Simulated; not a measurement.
# Band structures of MoS₂ and WS₂

MoS₂ and WS₂ in single layers of one structure, both from a PBE calculation with spin–orbit coupling by the program. They differ in one element alone, Mo and W, which stand in one column of the periodic table. Each panel has its zero at its own valence-band top.

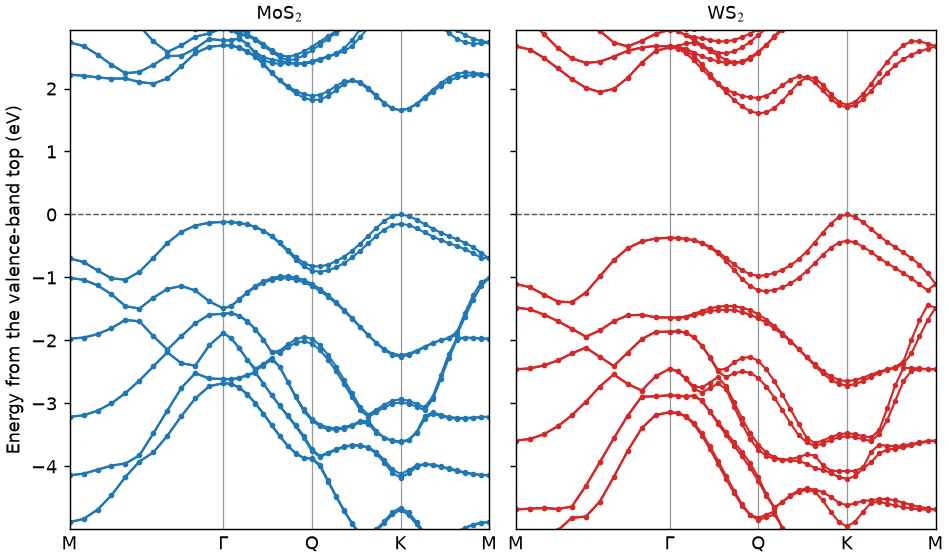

```
compound  a (Å)  gap on the path (eV)      kind  valence top  conduction bottom
    MoS₂   3.17                  1.65    direct            K                  K
     WS₂   3.15                  1.61  indirect            K                  Q
```

From MoS₂ to WS₂ the gap falls, from 1.65 to 1.61 eV. MoS₂ is direct and WS₂ is indirect. Spin–orbit coupling is included.

Run times and hardware (SCF and bands, PBE, spin-orbit, 3 atoms, k-mesh 12×12×1, cutoff 420 eV), all on 4 threads of Intel Xeon at 2.50GHz (Skylake/Cascade Lake), shared host:

| formula | wall time |
| --- | --- |
| MoS2 | 22 s |
| WS2 | 28 s |
